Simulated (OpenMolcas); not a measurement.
**Multiconfigurational calculation, with input and output: Co⁴⁺**

Co⁴⁺, among 6 point charges of −1 e at 1.92 Å, octahedron (Oh), whose field is part of the energies. Computed at this level: state-averaged SS-CASPT2, IPEA shift 0.25, imaginary shift 0.1 hartree, closed shells 3s 3p correlated, active space 5 electrons in the shell 3d, basis ANO-RCC-VTZP, DKH2 scalar Hamiltonian, spin-orbit coupling by RASSI with atomic mean-field integrals (OpenMolcas).

**Summary**

- outcome: converged
- energy of the lowest spin-free term: −1394.99010 hartree
- energy of the lowest spin-orbit level: −1394.99036 hartree
- CASPT2 correlation energy: −0.3340 hartree
- largest spread among components of a term: 137.8 cm⁻¹
- lowest reference weight: 0.955
- hardware: 1 thread of Arm Neoverse V1, 24 GiB of memory available, shared host
- wall time: 13 s

**Notes**

The components of ²T2, which symmetry makes degenerate, are split by 138 cm⁻¹ in CASPT2, and those of 2 more by over 50 cm⁻¹. This is an artefact; the levels of such states rest on averages and are uncertain by about as much. Caveats: point charges lack covalency, field too small at true ligand charges; small active space favours high spin, ground spin may be wrong.

**The input**
```
&GATEWAY
Coord
1

Co 0.0 0.0 0.0
Basis=ANO-RCC-VTZP
Group=XYZ
NoMove
AngMom=0.0 0.0 0.0
AMFI
XField
3 Angstrom 0
1.920000 0.000000 0.000000 -1.000000
0.000000 1.920000 0.000000 -1.000000
0.000000 0.000000 1.920000 -1.000000
&SEWARD
&RASSCF
FileOrb=start.orb
Symmetry=1
Spin=6
nActEl=5 0 0
Inactive=3 6
Ras2=5 0
CIRoot=1 1 1
SDav=1
CIMx=300
Iter=120 100
PrWF=0.3
OrbListing=Nothing
MaxOrb=0
>>> COPY $Project.JobIph JOB001
&RASSCF
FileOrb=start.orb
Symmetry=1
Spin=4
nActEl=5 0 0
Inactive=3 6
Ras2=5 0
CIRoot=24 24 1
SDav=24
CIMx=300
Iter=120 100
PrWF=0.3
OrbListing=Nothing
MaxOrb=0
>>> COPY $Project.JobIph JOB002
&RASSCF
FileOrb=start.orb
Symmetry=1
Spin=2
nActEl=5 0 0
Inactive=3 6
Ras2=5 0
CIRoot=75 75 1
SDav=75
CIMx=300
Iter=120 100
PrWF=0.3
OrbListing=Nothing
MaxOrb=0
>>> COPY $Project.JobIph JOB003
&RASSI
NrOfJobIphs=3 1 24 75
1
1 2 3 4 5 6 7 8 9 10 11 12 13 14 15 16 17 18 19 20 21 22 23 24
1 2 3 4 5 6 7 8 9 10 11 12 13 14 15 16 17 18 19 20 21 22 23 24 25 26 27
28 29 30 31 32 33 34 35 36 37 38 39 40 41 42 43 44 45 46 47 48 49 50 51
52 53 54 55 56 57 58 59 60 61 62 63 64 65 66 67 68 69 70 71 72 73 74 75
IphNames
JOB001
JOB002
JOB003
EJob
SpinOrbit
DIPRint=1.0
SOCoupling=1000.0
Subsets=2
Property=9
'ANGMOM' 1 'ANGMOM' 2 'ANGMOM' 3 'MLTPL  1' 1 'MLTPL  1' 2 'MLTPL  1' 3
'AMFI' 1 'AMFI' 2 'AMFI' 3
SOProperty=3
'ANGMOM' 1 'ANGMOM' 2 'ANGMOM' 3
>>> COPY JOB001 $Project.JobIph
&CASPT2
Multistate=1 1
Frozen=2 3
IPEA=0.25
Imaginary=0.1
MaxIter=60
WThr=0.0 0.3 0.05
PrWF=0.5
NoMix
>>> COPY JOB002 $Project.JobIph
&CASPT2
Multistate=24 1 2 3 4 5 6 7 8 9 10 11 12 13 14 15 16 17 18 19 20 21 22
23 24
NoMult
Frozen=2 3
IPEA=0.25
Imaginary=0.1
MaxIter=60
WThr=0.0 0.3 0.05
PrWF=0.5
NoMix
>>> COPY JOB003 $Project.JobIph
&CASPT2
Multistate=75 1 2 3 4 5 6 7 8 9 10 11 12 13 14 15 16 17 18 19 20 21 22
23 24 25 26 27 28 29 30 31 32 33 34 35 36 37 38 39 40 41 42 43 44 45 46
47 48 49 50 51 52 53 54 55 56 57 58 59 60 61 62 63 64 65 66 67 68 69 70
71 72 73 74 75
NoMult
Frozen=2 3
IPEA=0.25
Imaginary=0.1
MaxIter=60
WThr=0.0 0.3 0.05
PrWF=0.5
NoMix
```

The file start.orb holds starting orbitals from an earlier step. A driver script formed the levels outside the program, from RASSI's spin-orbit matrix and the CASPT2 energies (for multi-state variants, the effective Hamiltonian), averaged over the components of each term or state. The log and the time are those of the CASPT2 step.

Launched with:
```bash
OMP_NUM_THREADS=1 MOLCAS_MEM=1689 MOLCAS_PROJECT=a pymolcas a.inp > a.log  # once for each step of the input, in one work folder
```

**The program's output (extracts)**
```
--- CASPT2 ---
Orbital specifications:
      -----------------------

      Symmetry species                           1   2
                                                ag  au
      Frozen orbitals                            2   3
      Inactive orbitals                          1   3
      Active orbitals                            5   0
      Secondary orbitals                        22  23
      Deleted orbitals                           0   0
      Number of basis functions                 30  29
Type of calculation                        SS-CASPT2
      Fock operator                              state-specific
      IPEA shift                                 0.25
      Real shift                                 0.00
      Imaginary shift                            0.10
      The input orbitals will be transformed to quasi-canonical
Reference energy:       -1394.6561474382
      E2 (Non-variational):      -0.3339046376
      Shift correction:          -0.0000462559
      E2 (Variational):          -0.3339508935
      Total energy:           -1394.9900983318
      Residual norm:              0.0000009184
      Reference weight:           0.96618
      Contributions to the CASPT2 correlation energy
      Active & Virtual Only:         -0.0592093469
      One Inactive Excited:          -0.1767407427
      Two Inactive Excited:          -0.0979545479
::    CASPT2 Root  1     Total energy:  -1394.99009833
--- CASPT2 ---
Orbital specifications:
      -----------------------

      Symmetry species                           1   2
                                                ag  au
      Frozen orbitals                            2   3
      Inactive orbitals                          1   3
      Active orbitals                            5   0
      Secondary orbitals                        22  23
      Deleted orbitals                           0   0
      Number of basis functions                 30  29
Type of calculation                        SS-CASPT2
      Fock operator                              state-specific
      IPEA shift                                 0.25
      Real shift                                 0.00
      Imaginary shift                            0.10
      The input orbitals will be transformed to quasi-canonical
Reference energy:       -1394.4633732930
      E2 (Non-variational):      -0.3497904547
      Shift correction:          -0.0000527315
      E2 (Variational):          -0.3498431862
      Total energy:           -1394.8132164792
      Residual norm:              0.0000003568
      Reference weight:           0.96363
      Contributions to the CASPT2 correlation energy
      Active & Virtual Only:         -0.0669283892
      One Inactive Excited:          -0.1855127285
      Two Inactive Excited:          -0.0973493371
Reference energy:       -1394.4633732930
      E2 (Non-variational):      -0.3496136528
      Shift correction:          -0.0000527933
      E2 (Variational):          -0.3496664461
      Total energy:           -1394.8130397391
      Residual norm:              0.0000003713
      Reference weight:           0.96366
      Contributions to the CASPT2 correlation energy
      Active & Virtual Only:         -0.0668403731
      One Inactive Excited:          -0.1854634921
      Two Inactive Excited:          -0.0973097876
::    CASPT2 Root  1     Total energy:  -1394.81321648
::    CASPT2 Root  2     Total energy:  -1394.81303974
::    CASPT2 Root  3     Total energy:  -1394.81303689
::    CASPT2 Root  4     Total energy:  -1394.81261658
::    CASPT2 Root  5     Total energy:  -1394.81264758
::    CASPT2 Root  6     Total energy:  -1394.81255666
::    CASPT2 Root  7     Total energy:  -1394.81212136
::    CASPT2 Root  8     Total energy:  -1394.81215875
::    CASPT2 Root  9     Total energy:  -1394.81145503
::    CASPT2 Root 10     Total energy:  -1394.79003677
::    CASPT2 Root 11     Total energy:  -1394.79001870
::    CASPT2 Root 12     Total energy:  -1394.79006921
::    CASPT2 Root 13     Total energy:  -1394.77749380
::    CASPT2 Root 14     Total energy:  -1394.77748457
::    CASPT2 Root 15     Total energy:  -1394.77748466
::    CASPT2 Root 16     Total energy:  -1394.77676949
::    CASPT2 Root 17     Total energy:  -1394.77673750
::    CASPT2 Root 18     Total energy:  -1394.69955908
::    CASPT2 Root 19     Total energy:  -1394.69952584
::    CASPT2 Root 20     Total energy:  -1394.69961676
::    CASPT2 Root 21     Total energy:  -1394.69771303
::    CASPT2 Root 22     Total energy:  -1394.69774169
::    CASPT2 Root 23     Total energy:  -1394.69777306
::    CASPT2 Root 24     Total energy:  -1394.69759988
--- CASPT2 ---
Orbital specifications:
      -----------------------

      Symmetry species                           1   2
                                                ag  au
      Frozen orbitals                            2   3
      Inactive orbitals                          1   3
      Active orbitals                            5   0
      Secondary orbitals                        22  23
      Deleted orbitals                           0   0
      Number of basis functions                 30  29
Type of calculation                        SS-CASPT2
      Fock operator                              state-specific
      IPEA shift                                 0.25
      Real shift                                 0.00
      Imaginary shift                            0.10
      The input orbitals will be transformed to quasi-canonical
Reference energy:       -1394.3813407070
      E2 (Non-variational):      -0.3496754398
      Shift correction:          -0.0000511332
      E2 (Variational):          -0.3497265731
      Total energy:           -1394.7310672801
      Residual norm:              0.0000001761
      Reference weight:           0.96410
      Contributions to the CASPT2 correlation energy
      Active & Virtual Only:         -0.0651233002
      One Inactive Excited:          -0.1950969725
      Two Inactive Excited:          -0.0894551671
Reference energy:       -1394.3813407070
      E2 (Non-variational):      -0.3496780603
      Shift correction:          -0.0000511273
      E2 (Variational):          -0.3497291876
      Total energy:           -1394.7310698947
      Residual norm:              0.0000001766
      Reference weight:           0.96410
      Contributions to the CASPT2 correlation energy
      Active & Virtual Only:         -0.0651264298
      One Inactive Excited:          -0.1950940756
      Two Inactive Excited:          -0.0894575549
::    CASPT2 Root  1     Total energy:  -1394.73106728
::    CASPT2 Root  2     Total energy:  -1394.73106989
::    CASPT2 Root  3     Total energy:  -1394.73102815
::    CASPT2 Root  4     Total energy:  -1394.73081597
::    CASPT2 Root  5     Total energy:  -1394.73167359
::    CASPT2 Root  6     Total energy:  -1394.73114593
::    CASPT2 Root  7     Total energy:  -1394.73104592
::    CASPT2 Root  8     Total energy:  -1394.73090708
::    CASPT2 Root  9     Total energy:  -1394.73092924
::    CASPT2 Root 10     Total energy:  -1394.73092077
::    CASPT2 Root 11     Total energy:  -1394.73052261
::    CASPT2 Root 12     Total energy:  -1394.73043622
::    CASPT2 Root 13     Total energy:  -1394.72979579
::    CASPT2 Root 14     Total energy:  -1394.71171807
::    CASPT2 Root 15     Total energy:  -1394.71159662
::    CASPT2 Root 16     Total energy:  -1394.71158166
::    CASPT2 Root 17     Total energy:  -1394.71148505
::    CASPT2 Root 18     Total energy:  -1394.71154822
::    CASPT2 Root 19     Total energy:  -1394.70367848
::    CASPT2 Root 20     Total energy:  -1394.70359621
::    CASPT2 Root 21     Total energy:  -1394.70348381
::    CASPT2 Root 22     Total energy:  -1394.70268674
::    CASPT2 Root 23     Total energy:  -1394.69921709
::    CASPT2 Root 24     Total energy:  -1394.69921078
::    CASPT2 Root 25     Total energy:  -1394.69917231
::    CASPT2 Root 26     Total energy:  -1394.67787739
::    CASPT2 Root 27     Total energy:  -1394.67783241
::    CASPT2 Root 28     Total energy:  -1394.67786097
::    CASPT2 Root 29     Total energy:  -1394.67730148
::    CASPT2 Root 30     Total energy:  -1394.67722215
```

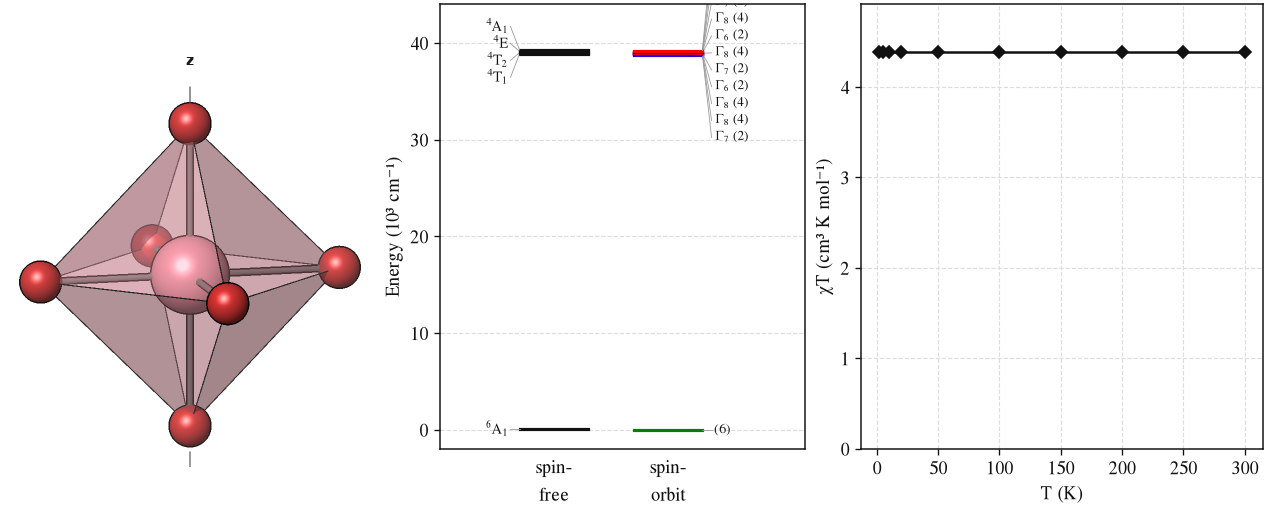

Co⁴⁺ (3d⁵) among 6 point charges of −1 e at 1.92 Å, arranged as: octahedron (Oh), with its levels and susceptibility. Labels give the representation in O, Td, D4 or D3 as the site allows (double group for half-integer spin) where it could be assigned and, in brackets, the degeneracy; spin-free states, where drawn, share the zero of the spin-orbit levels. Powder susceptibility by Van Vleck's formula. The ground level is 6-fold degenerate, 100 % from states of spin multiplicity 6. The next level lies at 38,800 cm⁻¹ (Γ₇). The lowest spin-free state is ⁶A₁, from the free-ion S term. χT is 4.38 cm³ K mol⁻¹ at 2 K and 4.38 at 300 K, an effective moment of 5.92 μB.
